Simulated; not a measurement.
# Angle-resolved view of the (100) face of bcc W (8-atom slab), part 2 of 3

Aim: the bands that angle-resolved photoemission would see on the (100) face of bcc W (8-atom slab), and the vacuum level. Spin–orbit coupling is left out of the bands unless a step names it.

What experiments report for this system:
- Band energy, fourth peak, energy below Fermi level (Ref. 1): 1.5 eV (field emission energy spectroscopy; clean tungsten facet, earlier experiment; seen only in Ref. 1; low-energy tail dominates there in Ref. 2; literature value, positive below Fermi level). Quoted in “Surface States and Resonances in Field Emission from Low Index Facets of Clean Tungsten”, 2001, arxiv:cond-mat/0105500.

DFT, PBEsol, plane-wave PAW, default files, scalar-relativistic.

So far, work function, upper face (eV): step 2 (relaxation) 4.20.

### 3. Layer-resolved bands, DOS and potential

The main run: bands along the zone's path, each state's share in the top and middle regions, the DOS and the planar potential.

Input file input.yaml:

```yaml
crystal:
  lattice:
    - [3.16469, 0.0, 0.0]
    - [0.0, 3.16469, 0.0]
    - [0.0, 0.0, 27.076415]
  atoms:
    - { symbol: W, position: [1.0, 1.0, 0.6971298845] }
    - { symbol: W, position: [0.5, 0.5, 0.6460293579] }
    - { symbol: W, position: [1.0, 1.0, 0.5864165443] }
    - { symbol: W, position: [0.5, 0.5, 0.529219987] }
    - { symbol: W, position: [1.0, 1.0, 0.470780013] }
    - { symbol: W, position: [0.5, 0.5, 0.4135834557] }
    - { symbol: W, position: [1.0, 1.0, 0.3539706421] }
    - { symbol: W, position: [0.5, 0.5, 0.3028701155] }
kpoints:
  mp_grid: { grid: [12, 12, 1] }
scf:
  occupations: { method: fermi_dirac, width: 0.05 }
  n_extra_bands: 9
hamiltonian:
  xc: pbesol
  pseudopotentials: { kind: paw }
output:
  forces: true
  write_potential: true
  volumetric_format: []
  dos:
    projected: true
    de: 0.05
    e_range: [-30, 12]
    method: { smearing: { sigma: 0.15, scheme: gaussian } }
  eigenstates:
    kpoints:
      - [0.5, 0.5, 0.0]
      - [0.475, 0.475, 0.0]
      - [0.45, 0.45, 0.0]
      - [0.425, 0.425, 0.0]
      - [0.4, 0.4, 0.0]
      - [0.375, 0.375, 0.0]
      # [... 40 more points ...]
      - [0.5, 0.42857143, 0.0]
      - [0.5, 0.46428571, 0.0]
    e_range: [-8.0, 4.0]
    unfold:
      supercell_matrix: [[1, 0, 0], [0, 1, 0], [0, 0, 1]]
      layers:
        axis: 3
        edges: [0.15514, 0.383777, 0.419093, 0.580907, 0.616222, 0.844859]
```

Launch:

```bash
$ dft run input.yaml --threads 4 --pin off --max-ram 8192MiB --backend cpu --events-out ev --progress --plain --runs-dir out
```

Numbers of over 12 decimals in the logs are rounded to 6 here.

What it wrote:

```text
[...]
Crystal: 8 atoms, lattice volume = 271.177 Å³
Basis set: ecut = 420 eV, 5355 PW (Γ), exchange–correlation on 48×48×384 points (8 copies of the dense FFT grid, shifted against one another)
Bands: 65, of which v1, the nominal top of the filled ones, is band 56 counted from 1 (55 counted from 0)
Symmetry: 16 space group operations
[...]
k-points: 28 of 144
[...]
SCF iter   1: F=—  HF=-82047.158098 eV  |F-HF|=—  |Δ(HF+E_count)|=         —  Δρ=6.14e-3  dr2=1.09e0  ethr=1.77e-3  ⟨swp⟩=9.6  Hψ=8723  notcnv=0  defer=2
[...]
SCF iter   9: F=-82047.108322 eV  HF=-82047.108322 eV  |F-HF|=3.20e-10  |Δ(HF+E_count)|=   7.56e-8  Δρ=1.61e-6  dr2=2.09e-8  ethr=8.93e-11  ⟨swp⟩=17.5  Hψ=16591  notcnv=0
SCF 1 converged in 9 iterations: F = -82047.108322 eV  dr2 = 2.09e-8
[...]
NSCF: frozen V_eff on 48 k-points
[...]
SCF converged after 9 iterations
Free energy (F): -82047.108322 eV
[...]
Internal energy: -82047.059464 eV  (E = F + TS)
E sigma→0 (E₀):  -82047.083893 eV
Entropy (-TS):   -0.048858 eV (-6.107 meV/atom)
Fermi energy:    8.256504 eV
[...]
--- Forces (eV/Å), atoms counted from 1 ---
  atom   1  W      0.00000000     0.00000000     0.06415565
  atom   2  W      0.00000000     0.00000000    -0.05595729
  atom   3  W      0.00000000     0.00000000    -0.01128399
  atom   4  W      0.00000000     0.00000000     0.03082438
  atom   5  W      0.00000000     0.00000000    -0.03082438
  atom   6  W      0.00000000     0.00000000     0.01128399
  atom   7  W      0.00000000     0.00000000     0.05595729
  atom   8  W      0.00000000     0.00000000    -0.06415565
  max |Σ_I F_I| component: 0.00e0 eV/Å
--- Band table (eV; the first three rows and the last of 28) ---
  k-point 0: bands = [... 52 lower, 7.5017, 7.9423, 7.9423, 8.0273, 8.0402, 8.0808, 8.2791, 8.5454, ... 5 higher]
  k-point 1: bands = [... 52 lower, 7.7561, 7.8013, 7.8189, 7.9186, 8.2861, 8.3657, 8.4481, 8.6010, ... 5 higher]
  k-point 2: bands = [... 52 lower, 7.6257, 7.6439, 7.6877, 8.3633, 8.5189, 8.5645, 8.7555, 9.0126, ... 5 higher]
  k-point 27: bands = [... 52 lower, 8.1771, 8.1771, 10.1054, 10.1054, 10.2696, 10.2696, 10.4389, 10.4389, ... 5 higher]
```

Wall time 24 s (4 threads of Intel Xeon at 2.80GHz (Skylake/Cascade Lake), shared host); peak memory 1 GiB; 80 s of CPU time.

Numbers from this step:

```
free energy                                    : -82047.1083 eV
energy at zero smearing                        : -82047.0839 eV
smearing term TS                               : 0.04886 eV
Fermi energy                                   : 8.257 eV
zero of energy                                 : Fermi level
share of occupied states in no projected shell : 0.0211 of the occupied states in the window
DOS at the Fermi level                         : 6.191 states/eV/cell
work function, upper face                      : 4.203 eV
work function, lower face                      : 4.203 eV
```

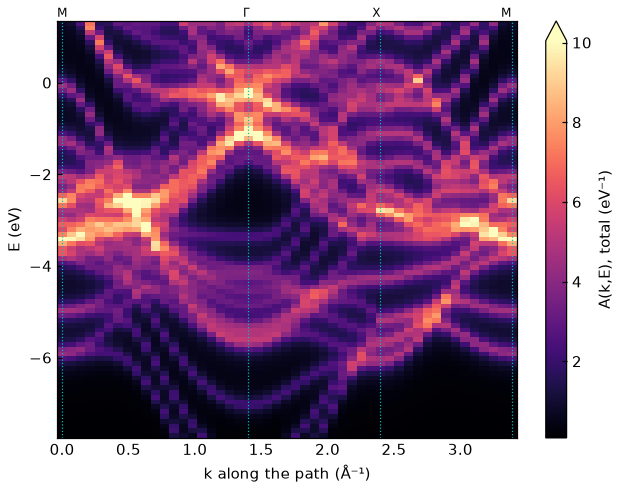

A(k,E), total over k along the path and E. Zero: Fermi level.

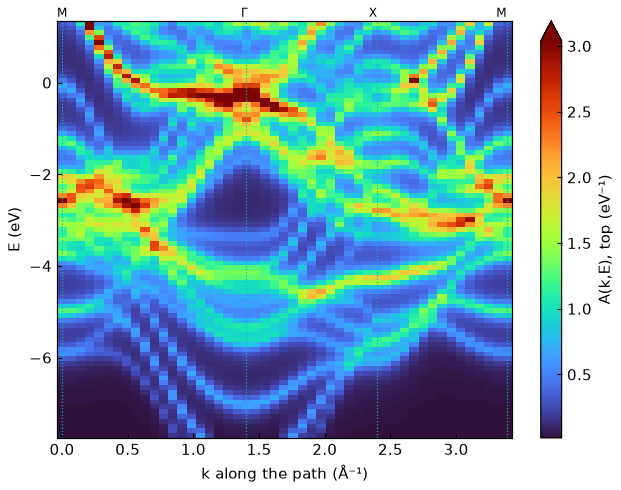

A(k,E), top over k along the path and E. Zero: Fermi level.

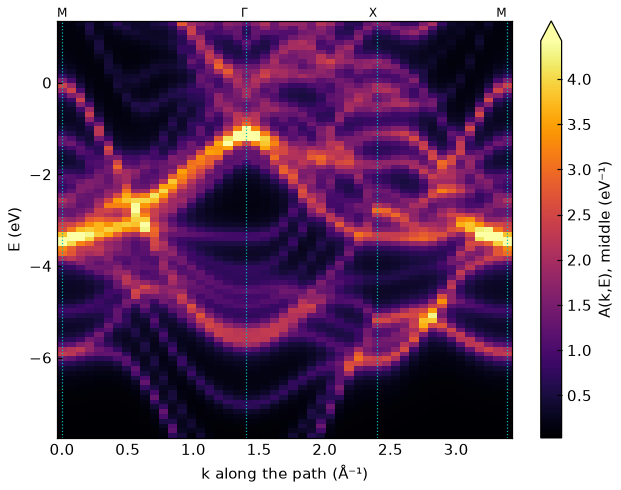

A(k,E), middle over k along the path and E. Zero: Fermi level.

Peaks of A(k,E) at the labelled points: for each region the eleven nearest the zero at most, each over 6 % of that point's highest, and the highest may be left out; weight and spread sum the levels within three half widths or 0.3 eV, so near peaks share levels. Peaks of the spectral function, the first 40 of 81 rows:

| point | weight on | E (eV) | A (1/eV) | weight near the peak | rms spread of levels (eV) |
| --- | --- | --- | --- | --- | --- |
| M | total | -4.98 | 4.579 | 2 | 0 |
| M | total | -3.7 | 6.493 | 6 | 0.147 |
| M | total | -3.42 | 10.26 | 8 | 0.236 |
| M | total | -3.08 | 6.685 | 6 | 0.167 |
| M | total | -2.58 | 9.253 | 4 | 0.032 |
| M | total | -2.08 | 5.362 | 2 | 0 |
| M | total | -1.26 | 4.695 | 2 | 0 |
| M | total | -0.08 | 4.5 | 2 | 0 |
| M | top | -5.88 | 0.604 | 0.258 | 0 |
| M | top | -4.98 | 1.255 | 0.562 | 0 |
| M | top | -3.72 | 1.401 | 0.924 | 0.158 |
| M | top | -3.42 | 1.352 | 1.413 | 0.281 |
| M | top | -3.06 | 1.531 | 1.548 | 0.331 |
| M | top | -2.58 | 3.03 | 1.351 | 0.032 |
| M | top | -2.08 | 1.936 | 0.758 | 0 |
| M | top | -1.26 | 1.309 | 0.555 | 0 |
| M | top | -0.08 | 0.709 | 0.297 | 0 |
| M | middle | -5.88 | 2.44 | 1.124 | 0 |
| M | middle | -4.98 | 0.881 | 0.341 | 0 |
| M | middle | -3.44 | 5.681 | 3.875 | 0.203 |
| M | middle | -2.58 | 2.071 | 0.826 | 0.032 |
| M | middle | -2.08 | 1.135 | 0.388 | 0 |
| M | middle | -1.26 | 1.384 | 0.588 | 0 |
| M | middle | -0.08 | 2.447 | 1.123 | 0 |
| Γ | total | -4.86 | 3.25 | 2 | 0.163 |
| Γ | total | -4.54 | 3.369 | 3 | 0.263 |
| Γ | total | -4.18 | 3.868 | 3 | 0.202 |
| Γ | total | -3.36 | 2.51 | 1 | 0 |
| Γ | total | -1.64 | 3.329 | 1 | 0 |
| Γ | total | -1.1 | 12.21 | 8 | 0.162 |
| Γ | total | -0.8 | 8.941 | 8 | 0.162 |
| Γ | total | -0.24 | 11.12 | 6 | 0.113 |
| Γ | total | 0.28 | 6.097 | 3 | 0.126 |
| Γ | total | 0.86 | 3.23 | 1 | 0 |
| Γ | top | -4.84 | 0.665 | 0.466 | 0.156 |
| Γ | top | -4.52 | 0.997 | 0.861 | 0.245 |
| Γ | top | -4.18 | 1.407 | 1.073 | 0.194 |
| Γ | top | -3.36 | 0.522 | 0.191 | 0 |
| Γ | top | -1.64 | 0.606 | 0.177 | 0 |
| Γ | top | -1.08 | 1.785 | 1.526 | 0.159 |

The DOS has structure finer than the step of the table below, so its rows give means over 1 eV, whole bins alone (the curve runs from -11.1 to 1.02 eV). Peaks (eV: height): total -4.2: 8.22, -3.2: 12.3, -2.1: 10.5, -0.4: 10.3; W 5d -4.2: 6.59, -3.2: 11.9, -0.4: 9.18; W 6s -6.6: 1.26, -6.0: 1.68, -5.5: 1.71, -4.2: 1.46; W 6p* -1.5: 0.491, -0.2: 0.552.

* holds the states left over by the projection beside any projected weight of its own. DOS against E, zero at the Fermi level; means over each step; values in states/eV/cell:

```
E (eV)   total     W 5d    W 6s    W 6p*
   -10  2.6e-4        0  2.5e-4   1.6e-6
    -9   0.210  0.00168   0.206  0.00296
    -8   0.599   0.0237   0.560   0.0153
    -7    1.05    0.150   0.871   0.0343
    -6    3.28     1.84    1.37   0.0660
    -5    6.27     4.89    1.28    0.110
    -4    6.48     5.47   0.868    0.135
    -3    10.4     9.89   0.243    0.226
    -2    10.1     8.89   0.755    0.408
    -1    5.48     4.62   0.510    0.353
     0    7.16     6.23   0.494    0.432
```

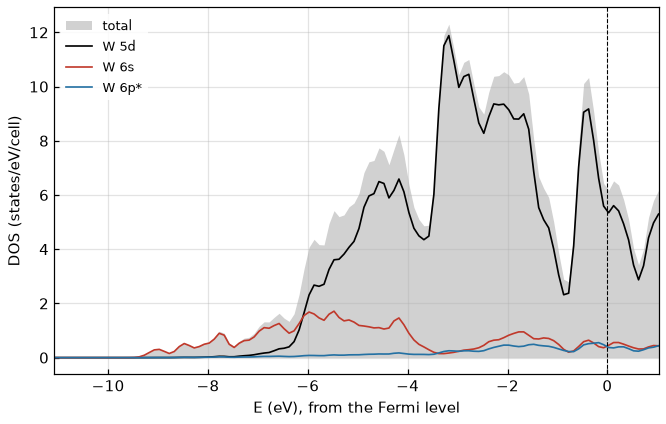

DOS against E.

This run's widths, added to any smearing of the DOS itself: Gaussian 0.2 eV, Lorentzian 0.1 eV plus 0.05 an eV of depth. Intensity against binding energy, zero at the Fermi level; values in % of the maximum within 13 eV:

| binding energy (eV) | 21.2 eV | 40.8 eV | 1486.7 eV | 5414.7 eV | 8047.8 eV |
| --- | --- | --- | --- | --- | --- |
| 0 | 35.6 | 41.8 | 34.0 | 34.2 | 34.7 |
| 2 | 91.0 | 88.9 | 91.6 | 93.3 | 95.0 |
| 4 | 57.5 | 56.5 | 58.7 | 61.0 | 63.5 |
| 6 | 19.3 | 16.9 | 22.3 | 26.5 | 30.7 |
| 8 | 1.32 | 1.23 | 2.43 | 4.13 | 5.87 |
| 10 | 0.426 | 0.400 | 0.516 | 0.655 | 0.795 |

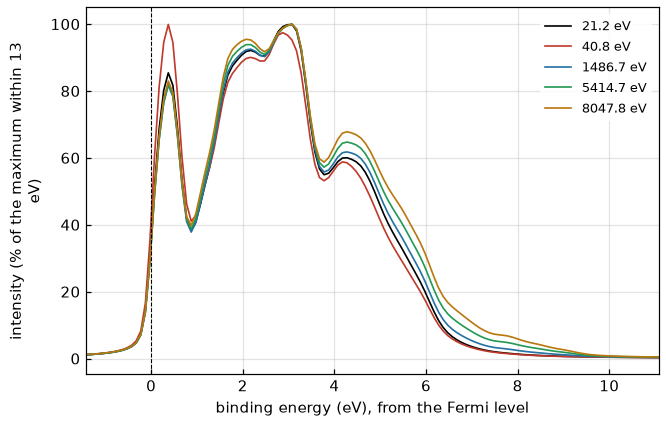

Intensity, plotted against binding energy.

Maxima picked by a test of local sharpness, so broad peaks and shoulders can be missing; peaks within 0.45 eV of a curve's cut are left out. Valence peaks, by row:

```
photon energy (eV)  binding energy (eV)  height (% of the maximum within 13 eV)  main shell  its share (%)
              21.2                 4.25                                   60.11        W 5d           99.7
              21.2                 3.05                                     100        W 5d          99.76
              21.2                 2.15                                   92.16        W 5d          99.55
              21.2                  0.4                                   85.72        W 5d          99.45
              40.8                  4.2                                   58.88        W 5d          99.79
              40.8                 2.85                                    97.5        W 5d          99.89
              40.8                 2.15                                   90.05        W 5d           99.8
              40.8                  0.4                                     100        W 5d           99.8
              1487                 4.25                                   61.82        W 5d          95.92
              1487                 3.05                                     100        W 5d          99.19
              1487                 2.15                                   92.57        W 5d          98.12
              1487                  0.4                                   82.07        W 5d          98.18
              5415                 4.25                                   64.76        W 5d          90.37
              5415                 3.05                                     100        W 5d          98.03
              5415                 2.15                                   93.96        W 5d          95.43
              5415                  0.4                                   82.27        W 5d          95.57
              8048                 4.25                                   67.84        W 5d          85.26
              8048                 3.05                                     100        W 5d           96.9
              8048                  2.1                                   95.51        W 5d          92.62
              8048                  0.4                                   83.32        W 5d          93.12
```

The planar mean, electrostatic potential oscillates, so the rows of the table below give means over windows of 1.55 Å about each position, cut where the curve ends. Its maxima inside the range that stand out by 2 % of the span (Å: eV): 8.9: -12.7, 10.4: -8.95, 12.0: -9.88, 13.5: -9.30, 15.1: -9.88, 16.6: -8.95, 18.2: -12.7. Its minima: 8.3: -15.1, 9.6: -15.5, 11.1: -15.1, 12.7: -15.2, 14.4: -15.2, 15.9: -15.1, 17.5: -15.5, 18.8: -15.1.

From the Fermi level. The planar mean, electrostatic potential by z; means over each step:

```
z (Å)  planar mean, electrostatic potential (eV)
 0.78                                       4.20
 2.33                                       4.20
 3.88                                       4.20
 5.43                                       4.07
 6.98                                     -0.160
 8.53                                      -13.5
10.08                                      -12.3
11.63                                      -12.6
13.18                                      -12.4
14.73                                      -12.7
16.28                                      -12.2
17.83                                      -13.9
19.38                                      -7.99
20.93                                       3.51
22.48                                       4.18
24.03                                       4.20
25.58                                       4.20
```

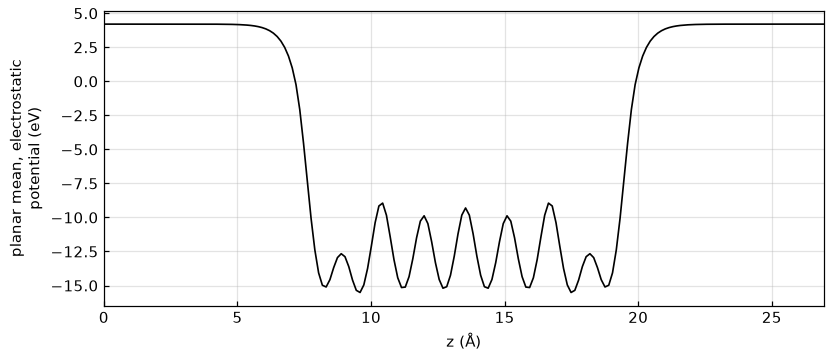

Planar mean, electrostatic potential, plotted against z.

Shapes are the site's partial DOS without matrix elements, which overweights lines from ligand s bands. Intensity, W L-beta5 against emission energy less the core level's binding energy, zero at the Fermi level; read off at these points:

```
emission energy less the core level's binding energy (eV)  intensity, W L-beta5 (% of the unpolarised maximum)
                                                   -11.00                                                 12.6
                                                   -10.50                                                 14.3
                                                   -10.00                                                 16.3
                                                    -9.50                                                 18.8
                                                    -9.00                                                 21.7
                                                    -8.50                                                 25.4
                                                    -8.00                                                 29.8
                                                    -7.50                                                 35.3
                                                    -7.00                                                 41.7
                                                    -6.50                                                 49.2
                                                    -6.00                                                 57.6
                                                    -5.50                                                 66.5
                                                    -5.00                                                 75.3
                                                    -4.50                                                 83.6
                                                    -4.00                                                 90.7
                                                    -3.50                                                 96.2
                                                    -3.00                                                 99.4
                                                    -2.68                                                100.0
                                                    -2.50                                                 99.8
                                                    -2.00                                                 97.3
                                                    -1.50                                                 92.1
                                                    -1.00                                                 84.7
                                                    -0.50                                                 75.9
                                                     0.00                                                 66.2
                                                     0.50                                                 56.6
                                                     1.00                                                 47.7
```

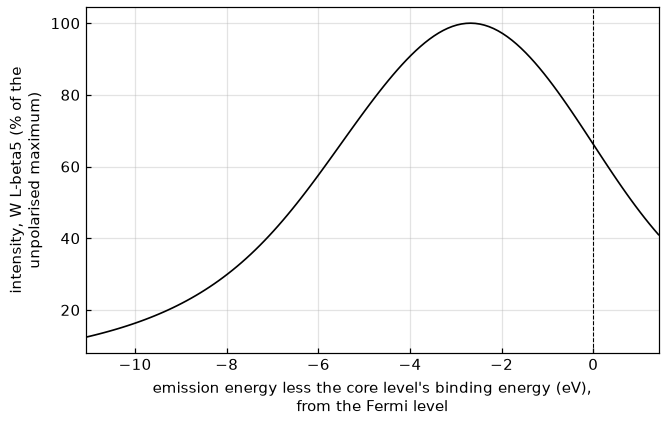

Intensity, W L-beta5, plotted against emission energy less the core level's binding energy.

Recipe: projected DOS times atomic cross section and asymmetry factor (linear light, 0° from the polarisation), occupied states only, Fermi edge at 20 K, a Lorentzian width of 0.1 eV growing by 0.05 eV per eV of binding energy, and a resolution of 0.2 eV. Each atom is damped by exp[−depth/(λ cos θ)], θ = 45° from the normal, λ from the universal curve. Curves are cut 10 eV under the photon energy, above any shell that the free atom's threshold puts out of reach, or at the lower edge of the window: 11.1 eV at 21.2 eV, 11.1 eV at 40.8 eV, 11.1 eV at 1486.7 eV, 11.1 eV at 5414.7 eV and 11.1 eV at 8047.8 eV. A star in tables and legends marks shells that hold the states left over by the projection (2.1 % of the filled ones), a stand-in for orbitals that the files don't project on. Matrix elements of the solid and inelastic losses aren't modelled, nor non-dipole terms, which matter above 3 keV.

Share of each shell in the spectrum's area (%), by photon energy:

```csv
shell,21.2 eV,40.8 eV,1486.7 eV,5414.7 eV,8047.8 eV
W 6s,0.1,0.1,3.5,8.5,13.1
W 5d,99.6,99.8,96.2,90.9,86.1
```

Cross sections used, in Mb an electron:

| shell | 21.2 eV | 40.8 eV | 1486.7 eV | 5414.7 eV | 8047.8 eV |
| --- | --- | --- | --- | --- | --- |
| W 6s | 0.033 | 0.013 | 2.4e-4 | 2.6e-5 | 1.2e-5 |
| W 5d | 5.5 | 1.7 | 0.0015 | 6.4e-5 | 1.9e-5 |

Regions along c: top from 16.7 to 22.9 Å, middle from 11.3 to 15.7 Å.

States with weight above 0.08 nearest the zero at M of the zone, within the window kept, -7.9 to 1.3 eV (levels that the program groups as degenerate share a row):

```
E (eV)  weight, total  weight, top  weight, middle
 -4.99           2.00         0.56            0.34
 -3.74           2.00         0.52            0.86
 -3.44           2.00         0.10            1.54
 -3.41           2.00         0.31            0.87
 -3.07           2.00         0.49            0.61
 -2.61           2.00         0.65            0.40
 -2.55           2.00         0.70            0.42
 -2.07           2.00         0.76            0.39
 -1.26           2.00         0.56            0.59
 -0.08           2.00         0.30            1.12
```

States with weight above 0.08 nearest the zero at Γ of the zone, within the window kept, -7.9 to 1.3 eV (levels that the program groups as degenerate share a row):

| E (eV) | weight, total | weight, top | weight, middle |
| --- | --- | --- | --- |
| -1.09 | 2.00 | 0.31 | 0.86 |
| -0.84 | 1.00 | 0.35 | 0.11 |
| -0.76 | 2.00 | 0.61 | 0.47 |
| -0.31 | 2.00 | 0.75 | 0.36 |
| -0.23 | 1.00 | 0.49 | 0.01 |
| -0.22 | 1.00 | 0.49 | 0.01 |
| -0.18 | 1.00 | 0.29 | 0.42 |
| 0.02 | 1.00 | 0.29 | 0.37 |
| 0.29 | 2.00 | 0.66 | 0.51 |
| 0.86 | 1.00 | 0.17 | 0.42 |

States with weight above 0.08 nearest the zero at X of the zone, within the window kept, -7.9 to 1.3 eV (levels that the program groups as degenerate share a row):

```csv
E (eV),"weight, total","weight, top","weight, middle"
-3.35,2.00,0.30,1.07
-2.79,2.00,0.32,0.92
-2.78,2.00,0.60,0.35
-2.33,2.00,0.59,0.41
-1.80,2.00,0.59,0.77
-1.12,2.00,0.59,0.72
-0.54,2.00,0.48,0.67
-0.12,2.00,0.43,0.86
0.42,2.00,0.44,0.77
1.29,2.00,0.56,0.62
```

The largest force component on a free atom is 0.064 eV/Å, so the geometry isn't quite at rest for these settings. At the Fermi level the DOS is 6.19 states/eV a cell, and on the broadened curves W 5d holds 87 % of the total there.

[end of part 2 of 3]

[Logs are printed without paths, hosts, clocks, repeated set-up lines and the standing remarks that a program may print on its own settings, such as how far it seeks lower states.]

[Hosts, paths, dates, database ids (printed as entryN), source tags and the programs' standing remarks are cut or masked in the printed files.]

[Maps of the electrostatic potential energy from the program leave out the sawtooth potential of an applied field or a dipole correction, so their vacuum need not be flat; work functions include it.]
